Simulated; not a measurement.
**Single-point calculation, with input and output: CH$_{4}$Al$_{2}$S**

CH$_{4}$Al$_{2}$S, computed with RKS B3LYP-D4/def2-TZVPP.

The geometry comes from this level: PBE0-D4/def2-TZVP.

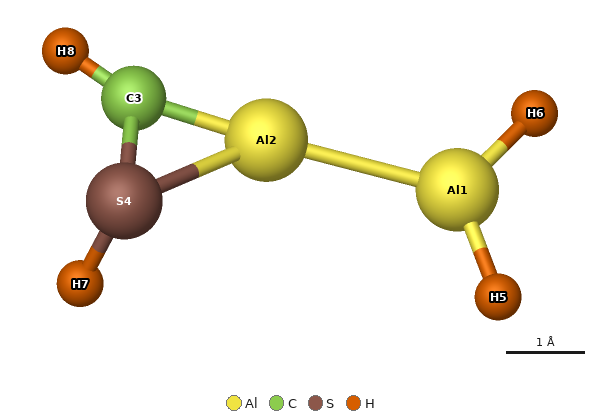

**Figure 1.** The structure as given in the input (ball-and-stick view, seen at a tilt; atoms are numbered from 1 in the order of the input). Sticks mark near contacts. Bond lengths as drawn: Al–Al 2.54 Å, Al–C 1.79 Å, Al–H 1.59 Å, Al–S 2.40 Å, C–H 1.08 Å, C–S 1.79 Å and H–S 1.37 Å.

Input:
```yaml
crystal:
  periodic: [false, false, false]
  atoms:
    - {symbol: Al, position_ang: [-1.437634, 1.864752, -0.526419]}
    - {symbol: Al, position_ang: [0.005009, -0.147759, 0.051683]}
    - {symbol: C, position_ang: [1.044352, -1.520526, 0.538650]}
    - {symbol: S, position_ang: [1.277097, -1.737317, -1.225073]}
    - {symbol: H, position_ang: [-1.939123, 2.077372, -2.014977]}
    - {symbol: H, position_ang: [-1.841443, 2.890275, 0.614057]}
    - {symbol: H, position_ang: [0.419311, -2.733830, -1.597953]}
    - {symbol: H, position_ang: [1.570951, -2.188933, 1.203495]}
basis:
  gaussian: {orbitals: def2-TZVPP}
hamiltonian: {xc: {name: B3LYP}, dispersion: d4}
```

Hardware: 2 threads of Arm Neoverse V1, 23 GiB of memory available, shared host.

Launch command:
```bash
dft run in.yaml --threads 2 --pin off --events-out ev --progress --plain --max-ram 4352MiB
```

Log:
```
Functional definition: B3LYP
  name "B3LYP"
  cite "Stephens, Devlin, Chabalowski & Frisch, J. Phys. Chem. 98, 11623 (1994) doi:10.1021/j100096a001"
  cite "Becke, Phys. Rev. A 38, 3098 (1988) doi:10.1103/PhysRevA.38.3098"
  cite "Lee, Yang & Parr, Phys. Rev. B 37, 785 (1988) doi:10.1103/PhysRevB.37.785"
  cite "Vosko, Wilk & Nusair, Can. J. Phys. 58, 1200 (1980) doi:10.1139/p80-159"
  parameter a0 = 0.2
  parameter ax = 0.72
  parameter ac = 0.81
  exchange = (1 - a0 - ax)*slater_x + ax*b88_x + a0*exact_x
  correlation = (1 - ac)*vwn_rpa_c + ac*lyp_c
1298 factors; their error is unknown
mean field evaluation 1: about -25119.6048 eV, gradient 6.9e1 eV
mean field evaluation 2: about -25048.3069 eV, gradient 1.3e2 eV
mean field evaluation 4: about -25131.6567 eV, gradient 1.1e1 eV
mean field evaluation 8: about -25131.9815 eV, gradient 1.8e-1 eV
mean field evaluation 16: about -25131.9990 eV, gradient 1.3e-4 eV
mean field -25131.99895082 eV, -923.5839263618 hartree, gradient 3.0e-5 eV, S^2 0.000000; 0 other end points of the search recorded, 0 dependent functions left out
reference -25131.99925363 eV, -923.5839374900 hartree; 26, 26 occupied and 187, 187 virtual orbitals, 1298 factors
Total energy: -25132.28444572 eV, -923.5944181058 hartree
```

Results in brief:

```tsv
quantity	value
outcome	converged
total energy	−25132.2844 eV
mean-field energy	−25131.9993 eV
dispersion energy	−0.2852 eV
SCF solution under orbital rotations	stable
wall time	3.7 s (CPU time 7.1 s)
peak memory	0.38 GiB
```
